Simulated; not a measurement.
# Counting the atoms in a cell of TiRh

TiRh in the cubic space group Pm3̄m; a = 3.071 Å. Cell and atoms were relaxed with PBEsol.

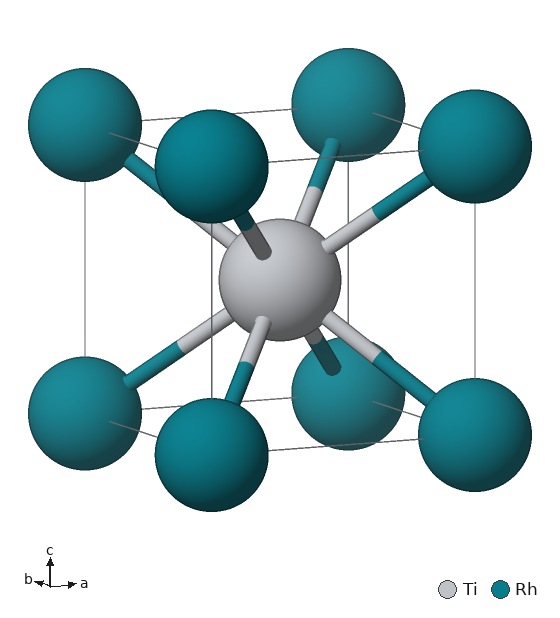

The picture shows more atoms than one cell owns: a corner is shared by eight cells, an edge by four and a face by two. That gives:

| element | place | drawn | share of each | atoms |
| --- | --- | --- | --- | --- |
| Ti | inside | 1 | 1 | 1 |
| Rh | at a corner | 8 | 1/8 | 1 |

So the cell holds 1 Ti and 1 Rh, which is one formula unit of TiRh.

Its volume is 28.96 Å³ and the atoms in it weigh 150.77 u, so the density is 150.77 × 1.6605 / 28.96 = 8.65 g/cm³.

The run says nothing on whether this crystal structure is the stable one.

Run time: 3.7 s on 4 threads of Intel Xeon 6975P-C (Granite Rapids), shared host (cell relaxation, PBEsol, TiRh, 2 atoms, k-mesh 14×14×14, cutoff 420 eV).
